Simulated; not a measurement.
## Cd27Te26 (charge +2): single-point calculation (part 1 of 2)

- system: Cd27Te26 (defect cell, 53 atoms in the cell, total charge +2)
- method: DFT PBE, scalar-relativistic, plane waves, PAW, spin-polarised

The structure derives from an entry of the Crystallography Open Database.

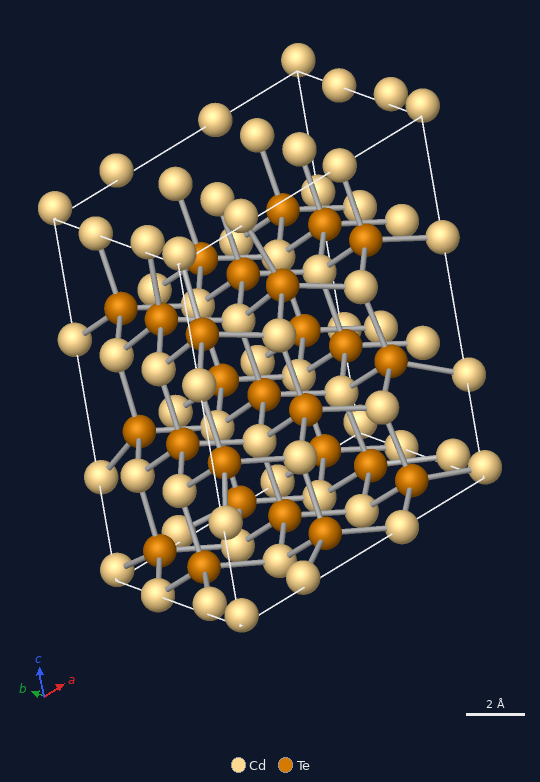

The structure as given in the input (ball-and-stick view of the cell of the calculation, seen slightly off an axis). An atom can appear more than once, as a periodic image.

The input:
```yaml
crystal:
  lattice:
    - [0.0, 9.615, 9.615]
    - [9.615, 0.0, 9.615]
    - [9.615, 9.615, 0.0]
  atoms:
    - { symbol: Cd, position: [0.0197220904, 0.0195478742, 0.0195993465], spin: 0.2 }
    - { symbol: Cd, position: [0.0192001649, 0.0189991274, 0.2760948523], spin: 0.2 }
    - { symbol: Cd, position: [0.001392671, 0.0014959326, 0.6653939988] }
    - { symbol: Cd, position: [0.0194531984, 0.2752767418, 0.0193769327], spin: 0.2 }
    - { symbol: Cd, position: [0.0033236131, 0.3310670178, 0.3310144211] }
    - { symbol: Cd, position: [0.0033686248, 0.3309480969, 0.6679906294] }
    - { symbol: Cd, position: [0.0014492212, 0.6651319797, 0.0017200038] }
    - { symbol: Cd, position: [0.0033454612, 0.6679427732, 0.3310024943] }
    - { symbol: Cd, position: [0.0013518813, 0.6652637912, 0.6653560029] }
    - { symbol: Cd, position: [0.2729612118, 0.0201008808, 0.0201878234], spin: 0.2 }
    - { symbol: Cd, position: [0.3311114276, 0.0034081431, 0.3308174172] }
    - { symbol: Cd, position: [0.3310253532, 0.0034803851, 0.6680186031] }
    - { symbol: Cd, position: [0.3310459483, 0.3307654739, 0.0035750601] }
    - { symbol: Cd, position: [0.3334352496, 0.3332844595, 0.3333190723] }
    - { symbol: Cd, position: [0.3310983658, 0.3308203549, 0.6680498894] }
    - { symbol: Cd, position: [0.3309939167, 0.6679943456, 0.0035678029] }
    - { symbol: Cd, position: [0.3311350126, 0.6679758739, 0.3308510828] }
    - { symbol: Cd, position: [0.3354750642, 0.6659415631, 0.6660489037] }
    - { symbol: Cd, position: [0.6648310283, 0.0016295981, 0.0017866626] }
    - { symbol: Cd, position: [0.6680534019, 0.00336717, 0.3309372956] }
    - { symbol: Cd, position: [0.664905254, 0.0015289909, 0.6654617455] }
    - { symbol: Cd, position: [0.6680468245, 0.3308492606, 0.0035026979] }
    - { symbol: Cd, position: [0.6680441777, 0.3310228552, 0.3309840074] }
    - { symbol: Cd, position: [0.6658298316, 0.3355654194, 0.666055985] }
    - { symbol: Cd, position: [0.6648455834, 0.6652475877, 0.0017568008] }
    - { symbol: Cd, position: [0.6658355029, 0.6659663482, 0.3356501778] }
    - { symbol: Cd, position: [0.6658251556, 0.665944395, 0.6660590052] }
    - { symbol: Te, position: [0.0797594761, 0.0797588155, 0.4097137603] }
    - { symbol: Te, position: [0.0797033381, 0.0796646939, 0.7645758797] }
    - { symbol: Te, position: [0.0797820023, 0.4094808276, 0.079798714] }
    - { symbol: Te, position: [0.0826810948, 0.4168696091, 0.4169249618] }
    - { symbol: Te, position: [0.0797065558, 0.4095799099, 0.7643830462] }
    - { symbol: Te, position: [0.0796859531, 0.7645443008, 0.0797478493] }
    - { symbol: Te, position: [0.0798076626, 0.7640682433, 0.4097173357] }
    - { symbol: Te, position: [0.0837751351, 0.7498266425, 0.7500258964] }
    - { symbol: Te, position: [0.4091302459, 0.0795687166, 0.0796336489] }
    - { symbol: Te, position: [0.4169746997, 0.0825469135, 0.4169197609] }
    - { symbol: Te, position: [0.4092025312, 0.07954148, 0.7650746618] }
    - { symbol: Te, position: [0.4169789276, 0.4168982695, 0.0826034409] }
    - { symbol: Te, position: [0.416967991, 0.4168713178, 0.4169511205] }
    - { symbol: Te, position: [0.4153975158, 0.4154969123, 0.75130259] }
    - { symbol: Te, position: [0.4091527069, 0.7650109906, 0.0796312177] }
    - { symbol: Te, position: [0.4154079019, 0.751173609, 0.4156087607] }
    - { symbol: Te, position: [0.4153929809, 0.7512209271, 0.7512951466] }
    - { symbol: Te, position: [0.7646869063, 0.0796044198, 0.0797095747] }
    - { symbol: Te, position: [0.7642297544, 0.0797262412, 0.4097202597] }
    - { symbol: Te, position: [0.74969093, 0.0838656319, 0.7500454003] }
    - { symbol: Te, position: [0.7644520892, 0.4095021503, 0.0797210964] }
    - { symbol: Te, position: [0.7511301039, 0.4155098809, 0.4156080395] }
    - { symbol: Te, position: [0.751160415, 0.4154922628, 0.7512561477] }
    - { symbol: Te, position: [0.7497267596, 0.7498896103, 0.0839573982] }
    - { symbol: Te, position: [0.7511442489, 0.7511490268, 0.4156045499] }
    - { symbol: Te, position: [0.7496691095, 0.7498295987, 0.7500324083] }
magnetization:
  spin_polarized: true
total_charge: 2
basis:
  ecutwfc: 420
  fft_grid_basis: typed
kpoints:
  mp_grid: { grid: [1, 1, 1] }
hamiltonian:
  xc: pbe
  pseudopotentials: { kind: paw }
scf:
  occupations: { method: gaussian, width: 0.05 }
output:
  forces: true
  stress: false
  eigenvalues: true
  bader: true
  write_density: true
  volumetric_format: npy
  populations: true
```

Run on 8 threads of Arm Neoverse V1, 24 GiB of memory available, shared host.

Command:
```bash
dft run input.yaml --threads 8 --pin off --max-ram 16384MiB --backend cpu --events-out ev --progress --plain --runs-dir out
```

The program's output:
```
Engine: dft, aarch64-unknown-linux-gnu
Pseudopotentials: kind: paw
Pseudopotential: Cd, paw, valence charge 20, recommended cutoff 420 eV (normal), Cd.paw
Pseudopotential: Te, paw, valence charge 16, recommended cutoff 420 eV (normal), Te.paw
Functional definition: PBE
  parameter kappa = 0.804
  parameter beta = 0.06672455060314922
  exchange = pbe_x(kappa = kappa, mu = beta*pi^2/3)
  correlation = pbe_c(beta = beta)
Crystal: 53 atoms, lattice volume = 1777.779 Å³
Basis set: ecut = 420 eV, 34717 PW (Γ), exchange–correlation on 192×192×192 points (8 copies of the dense FFT grid, shifted against one another)
Bands: 573, of which v1, the nominal top of the filled ones, is band 477 counted from 1 (476 counted from 0)
Symmetry: 1 space group operations
Space group: P1 (ITA 1), of the structure as read, at distance tolerance 1.2e-4 Å
Magnetic group: BNS 1.1 (UNI 1), of the structure as read, at distance tolerance 1.2e-4 Å
k-points: 1
Non-local potential: Cd, projectors of the file, l = 0: 3, l = 1: 2, l = 2: 2, l = 3: 1
Non-local potential: Te, projectors of the file, l = 0: 2, l = 1: 2, l = 2: 2, l = 3: 2
PAW form: soft (Blöchl's): semilocal exchange-correlation on the pseudo side does not see the compensation charge
PAW one-centre angular grid: Cd, 590 points (default); XC on 64 Gauss nodes
PAW one-centre angular grid: Te, 590 points (default); XC on 64 Gauss nodes
Initial density: superposition of atomic densities (chi_scale 0.1, normalization cell)
Starting moments: Σ|m| = 0.8 μB on 4 of 53 sites
Initial wavefunctions: pseudopotential atomic-orbital guess
Functional: x = pbe(κ = 0.804, μ = 0.2195149727645171), c = pbe(β = 0.06672455060314922)
iter 1 solved again at ethr=2.11e-3 eV; its pass at ethr=3.10e-3 eV (dr2=2.01e1 eV) is discarded
SCF iter   1: F=—  HF=-404386.241228 eV  |F-HF|=—  |Δ(HF+E_count)|=         —  Δρ=1.19e-2 (↑1.19e-2 ↓1.15e-2)  dr2=2.02e1  dr2_m=1.34e-1  M=0.030 μB ∫|m|=0.065 μB  β_m=0.30  ethr=2.11e-3  ⟨swp⟩=4.0  Hψ=5481  notcnv=0
preconditioner: auto → Resta (q_TF=auto, 2.459 Å⁻¹)  ε∞=4.1  [insulator: Δε(μ)=1.526 eV  Ē_g=10.989 eV  σ=0.050 eV  W_gap=0.66  n_scr=458 (ndim 8)  ℏωp=19.3 eV  f_vac=0.142  D(μ)=61.70/eV (n_scr^D=458)  ε∞_Penn≈4.1]
spin=Collinear: Resta preconditioning applied to the charge; magnetization (m = ρ↑ − ρ↓) channel mixes plain (no charge-response kernel on spin).
SCF iter   2: F=—  HF=-404382.842828 eV  |F-HF|=—  |Δ(HF+E_count)|=    3.40e0  Δρ=8.61e-3 (↑8.61e-3 ↓8.43e-3)  dr2=9.68e0  dr2_m=6.83e-2  M=0.025 μB ∫|m|=0.051 μB  β_m=0.30  ethr=2.11e-3  ⟨swp⟩=3.0  Hψ=1342  notcnv=0
SCF iter   3: F=—  HF=-404380.216484 eV  |F-HF|=—  |Δ(HF+E_count)|=    2.63e0  Δρ=3.30e-3 (↑2.84e-3 ↓3.30e-3)  dr2=4.91e-1  dr2_m=3.50e-2  M=0.024 μB ∫|m|=0.042 μB  β_m=0.30  ethr=1.01e-3  ⟨swp⟩=3.0  Hψ=1512  notcnv=0  defer=182
SCF iter   4: F=—  HF=-404380.215094 eV  |F-HF|=—  |Δ(HF+E_count)|=   1.39e-3  Δρ=1.53e-3 (↑1.53e-3 ↓1.41e-3)  dr2=8.25e-2  dr2_m=1.79e-2  M=0.020 μB ∫|m|=0.033 μB  β_m=0.30  ethr=5.15e-5  ⟨swp⟩=2.0  Hψ=2066  notcnv=0  defer=182
SCF iter   5: F=—  HF=-404380.248669 eV  |F-HF|=—  |Δ(HF+E_count)|=   3.36e-2  Δρ=1.02e-3 (↑1.02e-3 ↓9.02e-4)  dr2=2.54e-2  dr2_m=9.18e-3  M=0.018 μB ∫|m|=0.028 μB  β_m=0.30  ethr=8.64e-6  ⟨swp⟩=2.0  Hψ=1442  notcnv=0  defer=182
SCF iter   6: F=—  HF=-404380.269412 eV  |F-HF|=—  |Δ(HF+E_count)|=   2.07e-2  Δρ=5.92e-4 (↑5.35e-4 ↓5.92e-4)  dr2=3.50e-3  dr2_m=4.69e-3  M=0.017 μB ∫|m|=0.023 μB  β_m=0.30  ethr=2.66e-6  ⟨swp⟩=2.0  Hψ=1444  notcnv=0  defer=182
SCF iter   7: F=—  HF=-404380.273557 eV  |F-HF|=—  |Δ(HF+E_count)|=   4.14e-3  Δρ=4.06e-4 (↑4.06e-4 ↓3.97e-4)  dr2=1.09e-3  dr2_m=2.40e-3  M=0.015 μB ∫|m|=0.020 μB  β_m=0.30  ethr=3.67e-7  ⟨swp⟩=2.0  Hψ=1444  notcnv=0  defer=182
Mixer restart at iter 7: flushing history
spin-set hold released at iteration 7 (site moments contracting): the magnetisation degrees of freedom join the quasi-Newton model from the next iteration; the mixer history was flushed
SCF iter   8: F=—  HF=-404380.274017 eV  |F-HF|=—  |Δ(HF+E_count)|=   4.60e-4  Δρ=2.92e-4 (↑2.92e-4 ↓2.86e-4)  dr2=6.70e-4  dr2_m=1.23e-3  M=0.014 μB ∫|m|=0.018 μB  β_m=0.65  ethr=1.14e-7  ⟨swp⟩=2.0  Hψ=1016  notcnv=0  defer=182
SCF iter   9: F=—  HF=-404380.275510 eV  |F-HF|=—  |Δ(HF+E_count)|=   1.49e-3  Δρ=2.11e-5 (↑2.11e-5 ↓2.10e-5)  dr2=6.13e-5  dr2_m=1.80e-7  M=0.010 μB ∫|m|=0.011 μB  β_m=0.82  ethr=7.02e-8  ⟨swp⟩=2.0  Hψ=1444  notcnv=0  defer=182
SCF iter  10: F=—  HF=-404380.274691 eV  |F-HF|=—  |Δ(HF+E_count)|=   8.19e-4  Δρ=9.94e-6 (↑9.94e-6 ↓9.10e-6)  dr2=1.19e-5  dr2_m=1.76e-7  M=0.008 μB ∫|m|=0.009 μB  β_m=0.91  ethr=6.43e-9  ⟨swp⟩=2.0  Hψ=1444  notcnv=0  defer=182
SCF iter  11: F=—  HF=-404380.274722 eV  |F-HF|=—  |Δ(HF+E_count)|=   3.04e-5  Δρ=4.14e-6 (↑3.80e-6 ↓4.14e-6)  dr2=1.19e-6  dr2_m=1.34e-8  M=0.007 μB ∫|m|=0.007 μB  β_m=0.84  ethr=1.25e-9  ⟨swp⟩=2.0  Hψ=1790  notcnv=0  defer=182
SCF iter  12: F=-404380.274722 eV  HF=-404380.274722 eV  |F-HF|=2.06e-8  |Δ(HF+E_count)|=   5.96e-7  Δρ=1.13e-6 (↑1.10e-6 ↓1.13e-6)  dr2=6.98e-8  dr2_m=5.75e-9  M=0.006 μB ∫|m|=0.006 μB  ethr=1.05e-11  ⟨swp⟩=13.0  Hψ=7802  notcnv=0
SCF 1 converged in 12 iterations: F = -404380.274722 eV  dr2 = 6.98e-8
  greatest PAW one-centre occupation: 1.000 electrons in one spin orbital (limit 2), on the Cd atom at site 25 (counted from 0), in its partial waves of l = 0
```

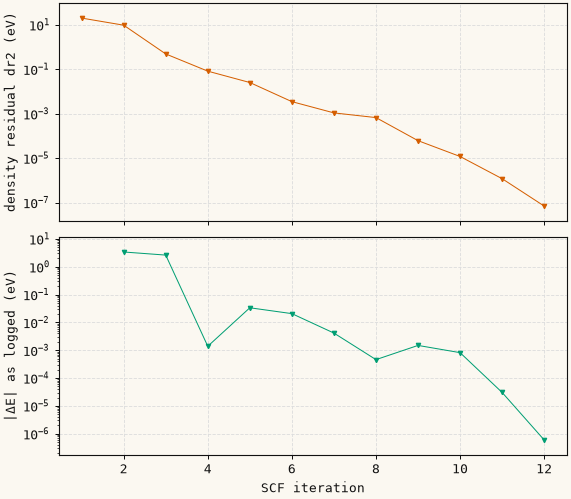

Convergence of the self-consistent field: density residual dr2 and size of the energy change against the SCF iteration. The residual falls at every step.

```
SCF converged after 12 iterations
Magnetization: 0.0058 μB (477.0029 up, 476.9971 down)
Absolute magnetization: 0.0062 μB (∫|ρ↑−ρ↓|, with the PAW one-centre terms)
Spin contamination: 0.0000 ħ² per cell (⟨S²⟩ above its minimum at these occupations)
Per-site moments (μB) at R_I (Å): [(8.531708904036306e-6, 1.1927346507106606), (8.656390960526453e-6, 1.1911946945642613), (7.135097771549831e-6, 1.1526079139999847), (8.635110771619792e-6, 1.1918573409032969), (1.70264314108416e-5, 1.1500355020979538), (1.7097614147079738e-5, 1.15001671589357), (7.082077690890767e-6, 1.152723611718464), (1.7065671338472352e-5, 1.1500492030264862), (7.1456219588379986e-6, 1.1525457061420963), (8.402076632216972e-6, 1.194338964532955), (1.7070420353228402e-5, 1.15021128475477), (1.7132238001883607e-5, 1.1501924048313148), (1.7040601699982627e-5, 1.150174512488444), (2.4652960230463723e-5, 1.1482171484061736), (1.712948681305744e-5, 1.1501816339343378), (1.708227227918533e-5, 1.1501825637288507), (1.708705616412685e-5, 1.1502090601470065), (2.3555390584867967e-5, 1.1470848882969598), (7.058672750080017e-6, 1.1529396774837106), (1.704272013360848e-5, 1.1500888877402495), (7.1240182083983036e-6, 1.1527467572111527), (1.7019401912423997e-5, 1.1500464948761995), (1.7030385718000167e-5, 1.1500699055365744), (2.3469053012724783e-5, 1.1470489472129248), (7.072832141701182e-6, 1.1528630595420868), (2.3430569106810113e-5, 1.1470252847091325), (2.3512099218540862e-5, 1.147049179232395), (8.754164828238862e-5, 1.1525244451761767), (8.825651918482532e-5, 1.15251619204621), (8.730003802521593e-5, 1.1521485506694904), (0.00012065540819642077, 1.1483935637713203), (8.8085524071723e-5, 1.1528232481286644), (8.777607513547561e-5, 1.1523907069257262), (8.738738565562531e-5, 1.1524866908374016), (0.00013024091875849978, 1.1525457061420963), (8.807547240103742e-5, 1.152179199141826), (0.00012105174176808808, 1.1483175094612106), (8.870374487796509e-5, 1.1526122542809276), (0.00012087190557022852, 1.1482171484061736), (0.00012089452166739296, 1.1483821103695997), (0.0001825169262598716, 1.1470489472129248), (8.816314977561841e-5, 1.1523492461205984), (0.0001820999100766122, 1.1470252847091325), (0.00018271748512030866, 1.147049179232395), (8.770627011761602e-5, 1.1522804376313904), (8.74358478972031e-5, 1.1524771710328294), (0.00013036172773044433, 1.1527244096581388), (8.743878285348676e-5, 1.15237906331919), (0.00018174385916406343, 1.1471199862035255), (0.00018234420237431915, 1.1471410997111768), (0.0001300354571736369, 1.1526922400507644), (0.00018195659170927797, 1.147109396246986), (0.00013032039096248473, 1.152668071135817)]
Free energy (F): -404380.274722 eV
Harris-Foulkes:  -404380.274722 eV  (|F-HF|=2.06e-8)
Internal energy: -404380.197591 eV  (E = F + TS)
E sigma→0 (E₀):  -404380.236157 eV
Entropy (-TS):   -0.077131 eV (-1.455 meV/atom)
Fermi energy:    7.683379 eV
--- Per-component energies (eV) ---
  E_band       = -20882.377358
  E_kinetic    = 18324.362596
  E_local      = -143281.217760  (includes V_loc(G=0)·N_el)
  E_nonlocal   = -7161.338618
  E_hartree    = 72194.390868
  E_xc         = -7989.633398
  E_vxc        = -8673.962406  (∫ρ·V_xc dr)
  E_paw        = -231478.344177  (= ΣΔE_a)
  E_vpaw       = -24478.946872  (= ΣTr[D̂ρ^β])
  E_aug_tail   = -0.004697  (compensation charges beyond the density's cutoff)
  E_ewald      = -104988.412404
  E_smearing   = -0.077131  (= −TS)
  E_closure    = -0.000000  (closes the sum)
  E_deformation_potential = 25.610219  (in the stress; not in F)
  Σ components = -404380.274722   (vs F -404380.274722, Δ=0.00e0)
```

Timing: the run behind this (53 atoms in its input) took 1.9 min (wall time) on 8 threads of Arm Neoverse V1. The machine was shared, so the time is rough. The program was a development build.
